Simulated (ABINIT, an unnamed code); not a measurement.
## TePb (Fm-3m): Raman and infrared activity

Wanted: vibrational spectra of TePb (Fm-3m) from linear and non-linear response.

Method: DFT LDA, scalar-relativistic, plane waves, HGH norm-conserving pseudopotentials, in ABINIT 10.8.3.

Experimental background.

“Correlated local dipoles in PbTe” (2017, arxiv:1709.02863) reports for PbTe, rocksalt, by single-crystal x-ray diffraction (melt-grown single-crystal fragment, about 42 um across, 125 K): lattice constant a (cubic lattice constant a at 125 K) 6.4397 ± 0.0001 Å.

For PbTe, rock salt (bulk crystal, 300 K), “Lattice Properties of PbX (X = S, Se, Te): Experimental Studies and ab initio Calculations Including Spin-Orbit Effects” (2008, arxiv:0808.3152) quotes earlier work: infrared mode (TO at Gamma) 32 cm⁻¹ [soft, strongly temperature-dependent mode (18 cm-1 at 5 K); room-temperature value not …].

This is a report of a sequence of runs, with most program output left out.

In doubt: the program warns that the response may not be converged on this k-mesh (step 7), which bears on the force constants and all frequencies.

### 1. Starting point

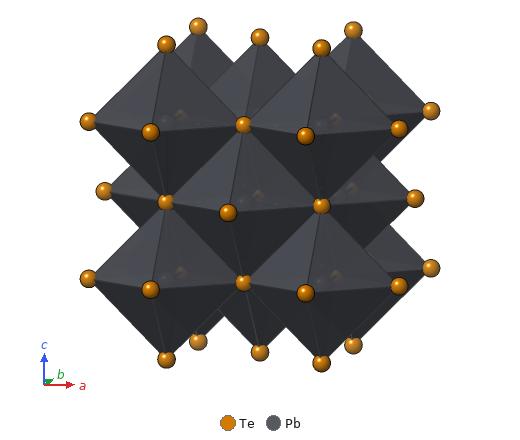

The cell as given, slightly off an axis (tellurium orange, lead dark grey). This picture shows the conventional cell, with its axes. Some periodic images of atoms are drawn too.

### 2. Relaxation

The harmonic expansion starts where the forces on the atoms vanish, and stress shifts the frequencies, so cell and atoms are relaxed with tight thresholds.

The starting cell comes from a relaxation made beforehand in the unnamed code (LDA, PseudoDojo NC).

File relax.abi:

```
# relaxation
ionmov 2
optcell 2
dilatmx 1.08
ntime 40
tolmxf 1.0d-05
tolvrs 1.0d-14
prtwf 0
prtden 0
chksymtnons 0

# basis, mesh and filling
ecut 20.0
ecutsm 0.5
ixc 7
ngkpt 8 8 8
nshiftk 1
shiftk 0.0 0.0 0.0
istwfk *1
occopt 1
nband 5
nstep 100
diemac 9.0
prtebands 0
prtgsr 0

# cell and atoms
acell 3*1.0 Angstrom
rprim 
    0.0 3.189947224 3.189947224
    3.189947224 0.0 3.189947224
    3.189947224 3.189947224 0.0
ntypat 2
znucl 52 82
natom 2
typat 1 2
xred 
    0.5 0.5 0.5
    0.0 0.0 0.0
pp_dirpath "./pseudo"
pseudos "Te.hgh, Pb.hgh"
```

The run is started by

```bash
OMP_NUM_THREADS=1 mpirun -n 2 abinit relax.abi > relax.log
```

Relaxation path:

| step | energy less that of the first step (eV) | largest force (eV/Å) | volume (Å³) |
| --- | --- | --- | --- |
| 1 | 0.0000 | 0.0000 | 64.92 |
| 2 | -0.0006 | 0.0000 | 64.78 |
| 3 | -0.0023 | 0.0000 | 63.89 |
| 4 | -0.0023 | 0.0000 | 63.91 |

| conventional cell, symmetrised | before | after | change |
| --- | --- | --- | --- |
| a (Å) | 6.380 | 6.347 | -0.5 % |
| b (Å) | 6.380 | 6.347 | -0.5 % |
| c (Å) | 6.380 | 6.347 | -0.5 % |
| volume (Å³/atom) | 32.46 | 31.96 | -1.6 % |

Final coordinates:

```xyz
2
Lattice="0.0000 3.1734 3.1734 3.1734 0.0000 3.1734 3.1734 3.1734 0.0000" Properties=species:S:1:pos:R:3 pbc="T T T"
Te    3.1734    3.1734    3.1734
Pb    0.0000    0.0000    0.0000
```

Read from the output:

```yaml
volume_per_atom: 31.96 Å³
pressure: -1.95e-4 GPa
```

The volume changes by -1.6 % from the cell with which this run began.

### 3. Self-consistent run for the response

The response is built on these wavefunctions, so the potential is converged far more tightly than an energy would need. The mesh is shifted off Γ, since shifted meshes converge sums over the zone faster. ecutsm is kept as in the relaxation, so that the cell stays at rest.

File gs.abi:

```
# ground state
tolvrs 1.0d-16
prtden 1
prtwf 1

# basis, mesh and filling
ecut 20.0
ecutsm 0.5
ixc 7
ngkpt 6 6 6
nshiftk 4
shiftk 
    0.5 0.5 0.5
    0.5 0.0 0.0
    0.0 0.5 0.0
    0.0 0.0 0.5
istwfk *1
occopt 1
nband 5
nstep 100
diemac 9.0
prtebands 0
prtgsr 0

# cell and atoms
acell 3*1.0 Angstrom
rprim 
    0.0 3.173362771 3.173362771
    3.173362771 0.0 3.173362771
    3.173362771 3.173362771 0.0
ntypat 2
znucl 52 82
natom 2
typat 1 2
xred 
    0.5 0.5 0.5
    0.0 0.0 0.0
pp_dirpath "./pseudo"
pseudos "Te.hgh, Pb.hgh"
```

The run is started by

```bash
OMP_NUM_THREADS=1 mpirun -n 2 abinit gs.abi > gs.log
```

This step gave:

```yaml
pressure: -0.03837 GPa
```

The cell stands at -0.038 GPa, close enough for phonons.

### 4. The gap at rest

Empty bands on the ground state's density check that the gap assumed so far is there in this cell.

File gap.abi:

```
# empty bands on the ground state's density
iscf -2
getden_filepath "gso_DEN"
tolwfr 1.0d-12
nbdbuf 2
prtwf 0

# basis, mesh and filling
ecut 20.0
ecutsm 0.5
ixc 7
ngkpt 8 8 8
nshiftk 1
shiftk 0.0 0.0 0.0
istwfk *1
occopt 1
nband 9
nstep 100
diemac 9.0
prtebands 0
prtgsr 0

# cell and atoms
acell 3*1.0 Angstrom
rprim 
    0.0 3.173362771 3.173362771
    3.173362771 0.0 3.173362771
    3.173362771 3.173362771 0.0
ntypat 2
znucl 52 82
natom 2
typat 1 2
xred 
    0.5 0.5 0.5
    0.0 0.0 0.0
pp_dirpath "./pseudo"
pseudos "Te.hgh, Pb.hgh"
```

The run is started by

```bash
OMP_NUM_THREADS=1 mpirun -n 2 abinit gap.abi > gap.log
```

This step gave:

```
gap on the k-mesh : 0.5366 eV
```

In this cell the gap on the mesh is 0.54 eV, direct, so fixed occupations hold.

### 5. Zone-centre response

The derivative of the wavefunctions by k comes first, since the response to a field is built on it; then the field and the displacements that symmetry doesn't supply are solved at q = 0. By the 2n+1 theorem the first-order wavefunctions also give third derivatives: Raman tensors and the non-linear susceptibility.

It reads the wavefunctions written in step 3.

File dfpt_gamma.abi:

```
ndtset 3

# common to the responses
getwfk_filepath "gso_WFK"
kptopt 2
nqpt 1
qpt 0.0 0.0 0.0
asr 0
chneut 0

# d/dk
rfelfd1 2
rfdir1 1 1 1
iscf1 -3
tolwfr1 1.0d-20

# displacements, field
rfphon2 1
rfatpol2 1 2
rfdir2 1 1 1
rfelfd2 3
getddk2 1
tolvrs2 1.0d-10
prepanl2 1
prtden2 1

# third order
optdriver3 5
getden_filepath3 "gso_DEN"
get1den3 2
get1wf3 2
getddk3 1
d3e_pert1_elfd3 1
d3e_pert1_phon3 1
d3e_pert1_atpol3 1 2
d3e_pert1_dir3 1 1 1
d3e_pert2_elfd3 1
d3e_pert2_dir3 1 1 1
d3e_pert3_elfd3 1
d3e_pert3_dir3 1 1 1
usepead3 1
tolvrs3 1.0d-10

# basis, mesh and filling
ecut 20.0
ecutsm 0.5
ixc 7
ngkpt 6 6 6
nshiftk 4
shiftk 
    0.5 0.5 0.5
    0.5 0.0 0.0
    0.0 0.5 0.0
    0.0 0.0 0.5
istwfk *1
occopt 1
nband 5
nstep 100
diemac 9.0
prtebands 0
prtgsr 0

# cell and atoms
acell 3*1.0 Angstrom
rprim 
    0.0 3.173362771 3.173362771
    3.173362771 0.0 3.173362771
    3.173362771 3.173362771 0.0
ntypat 2
znucl 52 82
natom 2
typat 1 2
xred 
    0.5 0.5 0.5
    0.0 0.0 0.0
pp_dirpath "./pseudo"
pseudos "Te.hgh, Pb.hgh"
```

The run is started by

```bash
OMP_NUM_THREADS=1 mpirun -n 2 abinit dfpt_gamma.abi > dfpt_gamma.log
```

This step gave:

```
miss of the charge sum rule                                       : 0.03013 e
largest acoustic frequency at the zone centre before the sum rule : 0.32 cm⁻¹
highest optical zone-centre mode (no LO-TO term)                  : 34.09 cm⁻¹
lowest optical zone-centre mode                                   : 34.09 cm⁻¹
mean high-frequency dielectric constant                           : 35.12
largest Born charge in size (third of the trace)                  : 6.264 e
```

Born charge (rows field, columns displacement), before the sum rule (e), principal values of the symmetric part by kind of site:

| atom | atoms with these values | low | middle | high | mean |
| --- | --- | --- | --- | --- | --- |
| Te1 | 1 | -6.23 | -6.23 | -6.23 | -6.23 |
| Pb2 | 1 | 6.26 | 6.26 | 6.26 | 6.26 |

In full for Pb2:

```
6.26 0.00 0.00
0.00 6.26 0.00
0.00 0.00 6.26
```

High-frequency dielectric tensor:

```
35.12  0.00  0.00
 0.00 35.12  0.00
 0.00  0.00 35.12
```

The acoustic modes at Γ come out as far as 0.3 cm⁻¹ from zero, where they should vanish, a small numerical error; the Born charges miss their sum rule by 0.030 e, which is fair.

### 6. Modes with the sum rule

anaddb reads the merged derivatives, imposes the acoustic sum rule and charge neutrality, and adds the LO-TO term along chosen directions.

File anaddb.abi:

```
ddb_filepath "gamma_DDB"
output_file "anaddb.abo"
outdata_prefix "anaddb"
asr 1
chneut 1
enunit 2
eivec 1
nph1l 1
qph1l 0.0 0.0 0.0 1.0
dieflag 1
nph2l 3
qph2l 
    1.0 0.0 0.0 0.0
    0.0 0.0 1.0 0.0
    1.0 1.0 1.0 0.0
nlflag 1
ramansr 1
alphon 1
prtmbm 1
```

File mrgddb.in:

```
gamma_DDB
merged
3
dfpt_gammao_DS2_DDB
dfpt_gammao_DS3_DDB
gso_DDB
```

The run is started by

```bash
mrgddb < mrgddb.in > mrgddb.log
OMP_NUM_THREADS=1 anaddb anaddb.abi > anaddb.log
```

Numbers from this step:

| Quantity | Value |
| --- | --- |
| mean static dielectric constant | 362.6 |
| highest mode moved by the LO-TO term | 109.5 cm⁻¹ |

No LO-TO term; unit eigenvectors of the mass-weighted matrix, from anaddb's displacements. Modes at Γ, with each element's share of the kinetic energy:

| mode | frequency (cm⁻¹) | symmetry | Te % | Pb % |
| --- | --- | --- | --- | --- |
| 1 | 0.0 | acoustic | 38 | 62 |
| 2 | 0.0 | acoustic | 38 | 62 |
| 3 | 0.0 | acoustic | 38 | 62 |
| 4 | 34.1 | T1u | 62 | 38 |
| 5 | 34.1 | T1u | 62 | 38 |
| 6 | 34.1 | T1u | 62 | 38 |

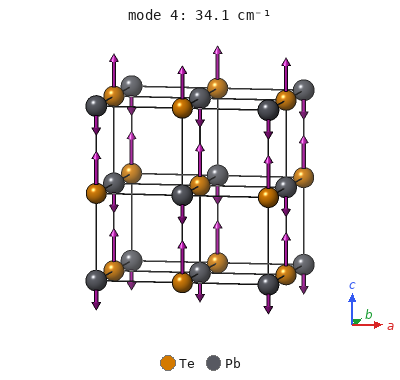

Displacement patterns of mode 4 at Γ; arrows are exaggerated. Some periodic images of atoms are drawn too.

Trace of the oscillator strength, degenerate modes summed. Lines of the infrared spectrum (strongest = 100):

| position (cm⁻¹) | lines merged | IR intensity, relative |
| --- | --- | --- |
| 34 | 3 | 100 |

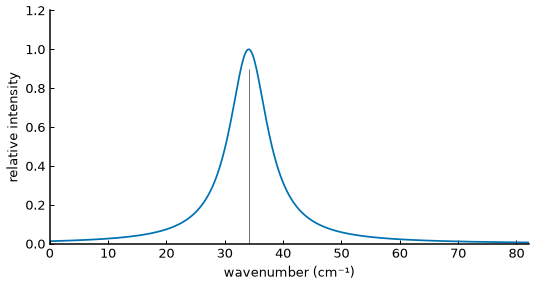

The infrared spectrum, broadened with Lorentzians of width 8 cm⁻¹; bars mark the lines.

Static dielectric tensor (ions relaxed, fixed cell):

```
362.6   0.0   0.0
  0.0 362.6   0.0
  0.0   0.0 362.6
```

The rule moves no optical mode by more than 0.1 cm⁻¹.

### 7. Cross-check with the unnamed code

The same cell goes through another code, with its own cutoff. The potentials differ. Its k mesh is centred on Γ.

This step: DFT LDA, scalar-relativistic, plane waves, PseudoDojo norm-conserving pseudopotentials (unnamed code).

File input.yaml:

```yaml
crystal:
  lattice:
    - [0.0, 3.1733627715, 3.1733627715]
    - [3.1733627715, 0.0, 3.1733627715]
    - [3.1733627715, 3.1733627715, 0.0]
  atoms:
    - { symbol: Te, position: [0.5, 0.5, 0.5] }
    - { symbol: Pb, position: [0.0, 0.0, 0.0] }
kpoints:
  mp_grid: { grid: [8, 8, 8] }
hamiltonian:
  xc: lda
  pseudopotentials: { kind: nc, accuracy: standard }
scf:
  occupations: { method: fixed }
output:
  eigenvalues: true
phonons:
  method: dfpt
  dielectric: true
  rigid_motions: translations
  raman: true
```

The run is started by

```bash
dft run input.yaml --threads 2 --pin off --max-ram 4096MiB --backend cpu --events-out ev --progress --plain --runs-dir out
```

Wall time 5.5 min (2 threads); peak memory 1.7 GiB.

This step gave:

```yaml
gap_on_the_k_mesh: 0.5442 eV
sum_rule_residual_before_enforcement: 5.16e-4 eV/Å²
miss_of_the_charge_sum_rule: 0.008859 e
estimated_error_of_the_dielectric_tensor: 0.1955
estimated_error_of_the_born_charges: 0.06806 e
highest_optical_zone_centre_mode_no_lo_to_term: 50.49 cm⁻¹
lowest_optical_zone_centre_mode: 50.49 cm⁻¹
mean_high_frequency_dielectric_constant: 33.68
largest_born_charge_in_size_third_of_the_trace: 6.053 e
mean_static_dielectric_constant: 173.9
highest_mode_moved_by_the_lo_to_term: 114.7 cm⁻¹
```

Transverse modes. Infrared lines, with heights relative to the strongest:

| position (cm⁻¹) | label | IR intensity ((D/Å)²/amu), degenerate modes summed, relative |
| --- | --- | --- |
| 50 | T1u | 100 |

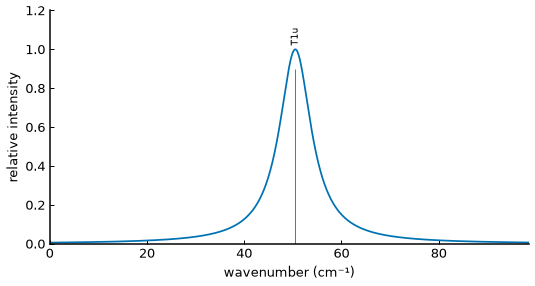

The infrared spectrum, broadened with Lorentzians of width 8 cm⁻¹; bars mark the lines.

The log warns that the force constants on this k mesh are to be taken as unconverged.

### 8. Side by side: ABINIT HGH and the unnamed code, PseudoDojo

Numbers from this step:

```yaml
root_mean_square_difference: 16.4 cm⁻¹
largest_difference: 16.4 cm⁻¹
```

Optical modes, paired by symmetry label. Frequencies side by side, by row:

| q (reciprocal lattice) | mode | ABINIT HGH (cm⁻¹) | unnamed code, PseudoDojo (cm⁻¹) |
| --- | --- | --- | --- |
| 0 0 0 | 4 | 34.1 | 50.5 |
| 0 0 0 | 5 | 34.1 | 50.5 |
| 0 0 0 | 6 | 34.1 | 50.5 |

The two runs side by side. Further quantities:

| quantity | ABINIT HGH | unnamed code, PseudoDojo |
| --- | --- | --- |
| mean ε∞ | 35.12 | 33.68 |
| largest Born charge in size (e; the first before, the second after the charge sum rule) | 6.264 | 6.053 |
| summed IR intensity ((D/Å)²/amu) | 34.22 | 32.12 |
| summed Raman activity (Å⁴/amu) | 0 | 0 |

At the zone centre the largest difference (acoustic modes at Γ apart) is 48 % of the highest mode; ε∞ differs by 4.3 %.

### 9. What came out

```yaml
space_group_after_relaxation: Fm-3m
volume_per_atom: 32.0 Å³
highest_optical_zone_centre_mode_no_lo_to_term: 34.1 cm⁻¹
highest_mode_moved_by_the_lo_to_term: 109.5 cm⁻¹
mean_high_frequency_dielectric_constant: 35.1
largest_born_charge_in_size_third_of_the_trace: 6.26 e
mean_static_dielectric_constant: 362.6
imaginary_optical_modes_at_the_zone_centre_no_q_mesh_in_this_session: none
largest_difference_from_dft_pseudodojo: 16.4 cm⁻¹
```

What this shows: No mode is Raman active in this structure; the strongest infrared line lies at 34 cm⁻¹. At the LDA level the optical modes of TePb (Fm-3m) at the zone centre (no LO-TO term) lie at 34 cm⁻¹. On other potentials, and in a cell that was not relaxed for them, the second run differs strongly on some modes. Along the directions run, the highest mode that the macroscopic field moves lies at 110 cm⁻¹. Lattice motion raises the mean dielectric constant from 35.12 to 362.6. The Born charge of Pb is 6.264 e against a formal charge of +2: displacements drive charge along the bonds, a mark of mixed ionic and covalent bonding and of large LO-TO splittings. The Lyddane-Sachs-Teller relation holds: (ωLO/ωTO)² is 10.33 and ε₀/ε∞ is 10.32. ABINIT HGH and the unnamed code, PseudoDojo differ by 16.4 cm⁻¹ in the root mean square and by 16.4 cm⁻¹ at most, 48.1 % of the highest mode compared (acoustic modes at Γ left out); the two use different potentials, and the cell was not relaxed for the second set. The mean ε∞ is 35.12 against 33.68: the first is summed on the ground state's k mesh, while the unnamed code refines the mesh of its field response, and the potentials differ. These are harmonic frequencies at zero temperature: anharmonic shifts and linewidths and thermal expansion are left out. Spin-orbit coupling is left out, which can matter for the heavy elements here. The HGH files keep few electrons and have no core correction, which is cheap but rough for Pb. The unnamed code's log warns that force constants on this k mesh are to be taken as unconverged.

Computed beside measured:

| quantity | measured | LDA norm-conserving, ABINIT |
| --- | --- | --- |
| lattice constant a (Å) | 6.4397 | 6.347 (-1.4 %) |
| infrared mode, TO at Gamma (cm⁻¹) | 32 | 34 (+6.6 %) |

Measured values from arxiv:1709.02863 (2017) and arxiv:0808.3152 (2008).

**Verdict.** The lattice constant a is off by -1.4 %: fair agreement. The infrared mode is off by +6.6 %. The grades are ours: good and fair within 0.7 and 1.5 % for the lattice constant a and 3 and 7 % for the infrared mode. Zero-point motion and thermal expansion (measured at up to 300 K) are not in the computed lattice constants and infrared mode. Limits of convergence are named above.

[Host names and launcher messages were left out of these logs when they were recorded.]

[Logs are printed without paths, hosts, clocks, repeated set-up lines and the standing remarks that a program may print on its own settings, such as how far it seeks lower states.]

[Hosts, paths, dates, database ids (printed as entryN), source tags and the programs' standing remarks are cut or masked in the printed files.]
